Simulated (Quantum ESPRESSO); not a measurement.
# Ga K edge of GaN (P6_3mc): cell size and cost

How large a supercell does the Ga K edge of GaN (P6_3mc) need, and what does it cost? The absorber has 1 N at 1.94 Å and 3 N at 1.95 Å (tetrahedral, site symmetry 3m).

The runs were made apart and are set side by side; the one with the holes farthest apart serves as the reference. All curves get a further Gaussian of 1.5 eV full width, so that line shapes and meshes matter less.

The database entry behind the starting cell differs from later determinations by our own check (about 0.3 % short, ideal inner coordinate), so it need not match the best structure at ambient conditions.

### Step 1. Cost and result by level

| run | hole distance (Å) | k mesh | core time | raw zero (eV) | zero less the added terms (eV) | r.m.s. from the reference after the best shift (%) |
| --- | --- | --- | --- | --- | --- | --- |
| XSpectra LDA, 12 atoms | 5.5 | 4×4×4 | 17 min | 10386.8 | - | 2 |
| XSpectra LDA, 32 atoms | 7.6 | 3×3×3 | 81 min | 10387.1 | - | - |

Times are from shared hosts.

```csv
E (eV),"XSpectra LDA, 12 atoms","XSpectra LDA, 32 atoms"
-2.0,0.09,0.10
-0.5,0.15,0.17
1.0,0.31,0.38
2.5,0.75,0.93
4.0,1.12,1.15
5.5,1.29,1.35
7.0,1.56,1.58
8.5,1.57,1.41
10.0,1.17,1.10
11.5,1.00,0.93
13.0,0.79,0.75
14.5,0.73,0.73
16.0,0.83,0.84
17.5,0.96,0.97
19.0,1.03,1.03
20.5,0.98,0.94
22.0,0.89,0.85
23.5,0.75,0.72
25.0,0.68,0.66
26.5,0.67,0.64
28.0,0.64,0.62
29.5,0.63,0.63
31.0,0.62,0.61
```

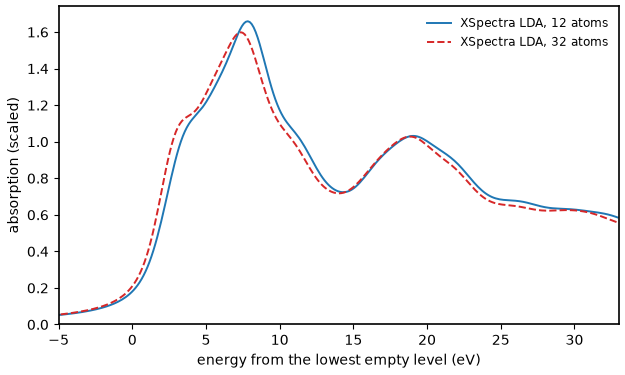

The spectra after the common broadening.

### Step 2. Reading

The smallest cell differs from the reference by 2 % r.m.s. after a shift of 0.4 eV at 0.21 of its cost, so it already gives the shape. Its highest intensity below 24 eV lies at 7.8 eV against 7.4 eV. Whether the reference itself is converged wasn't tested.

 Lifetime broadening is put in by hand, and intensities beyond about 20 eV depend on it. Some cells keep the holes under 6.5 Å apart, so shapes are probably not fully converged. The structures are entries of the Crystallography Open Database, used as given.

The picture comes from a calculation with Quantum ESPRESSO.

Measured cost of this study's runs, whether or not they are used above (LDA, GaN), on shared hosts:

| program | run | atoms | k-mesh | cutoff | core hole | hardware | runs | wall time |
| --- | --- | --- | --- | --- | --- | --- | --- | --- |
| Quantum ESPRESSO's pw.x | SCF | 4 | 10×10×5 | 62 Ry | – | 4 MPI ranks of Arm Neoverse V1 | 2 | 14 s each |
| Quantum ESPRESSO's pw.x | SCF | 32 | 3×3×3 | 62 Ry | – | 4 MPI ranks of Arm Neoverse V1 | 1 | 6.2 min |
| Quantum ESPRESSO's ld1.x | pseudopotential | 32 | – | – | FCH | 1 thread of Arm Neoverse V1 | 1 | 0.75 s |
| Quantum ESPRESSO's pw.x | SCF | 32 | 3×3×3 | 62 Ry | FCH | 4 MPI ranks of Arm Neoverse V1 | 1 | 7.8 min |
| Quantum ESPRESSO's xspectra.x | absorption spectrum | 32 | 3×3×3 | 62 Ry | FCH | 4 MPI ranks of Arm Neoverse V1 | 1 | 12 min |
| Quantum ESPRESSO's pw.x | SCF | 32 | 3×3×3 | 62 Ry | XCH | 4 MPI ranks of Arm Neoverse V1 | 1 | 9.5 min |
| Quantum ESPRESSO's pw.x | SCF | 12 | 4×4×4 | 62 Ry | – | 4 MPI ranks of Arm Neoverse V1 | 1 | 48 s |
| Quantum ESPRESSO's ld1.x | pseudopotential | 12 | – | – | FCH | 1 thread of Arm Neoverse V1 | 1 | 0.71 s |
| Quantum ESPRESSO's pw.x | SCF | 12 | 4×4×4 | 62 Ry | FCH | 4 MPI ranks of Arm Neoverse V1 | 1 | 67 s |
| Quantum ESPRESSO's xspectra.x | absorption spectrum | 12 | 4×4×4 | 62 Ry | FCH | 4 MPI ranks of Arm Neoverse V1 | 1 | 3.2 min |
| Quantum ESPRESSO's pw.x | SCF | 12 | 4×4×4 | 62 Ry | XCH | 4 MPI ranks of Arm Neoverse V1 | 1 | 80 s |

Each time is that of one step. Some steps read the files of earlier runs, which need not all be listed here.

[Logs are printed without paths, hosts, clocks, repeated set-up lines and the standing remarks that a program may print on its own settings, such as how far it seeks lower states.]

[Hosts, paths, dates, database ids (printed as entryN), source tags and the programs' standing remarks are cut or masked in the printed files.]

[This study's Quantum ESPRESSO runs used version 7.5.]
